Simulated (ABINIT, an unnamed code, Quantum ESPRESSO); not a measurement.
# Ca: phonons from Quantum ESPRESSO, the unnamed code and ABINIT

Calcium (Ca, space group Fm3̄m, No. 225). All runs use PBE. The cells differ a little: a = 5.524 Å (Quantum ESPRESSO), a = 5.528 Å (unnamed code) and a = 5.528 Å (ABINIT).

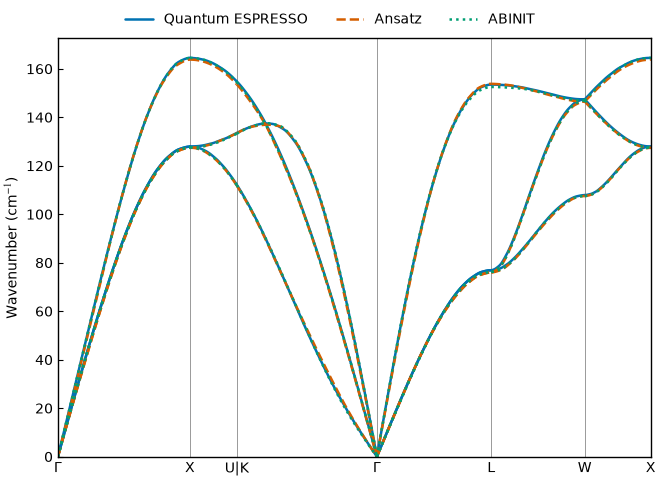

| branch at X | Quantum ESPRESSO (cm⁻¹) | unnamed code (cm⁻¹) | ABINIT (cm⁻¹) |
| --- | --- | --- | --- |
| 1 | 128 | 127 | 128 |
| 2 | 128 | 127 | 128 |
| 3 | 164 | 164 | 164 |

The largest difference at the labelled points that lie on all the meshes is 1.3 cm⁻¹, at L between the unnamed code and ABINIT: 0.8 % of the highest frequency. Besides the program, at least the smearing, the cutoffs, the k-point meshes and the mesh or supercell behind the force constants differ between the runs. At points that aren't on all the meshes interpolation adds differences of its own.

Unless a measurement is named, the values are calculated.

Measured cost of this study's runs, whether or not they are used above (PBE, Ca, 1 atom), on shared hosts:

| program | run | k-mesh | cutoff | q-mesh | hardware | wall time |
| --- | --- | --- | --- | --- | --- | --- |
| unnamed code | DFPT phonons | 12×12×12 | 761.9 eV | 6×6×6 | 8 threads of Arm Neoverse V2 | 1.7 min |

Each time is that of one step. Some steps read the files of earlier runs, which need not all be listed here.

[This study's Quantum ESPRESSO runs used version 7.5.]
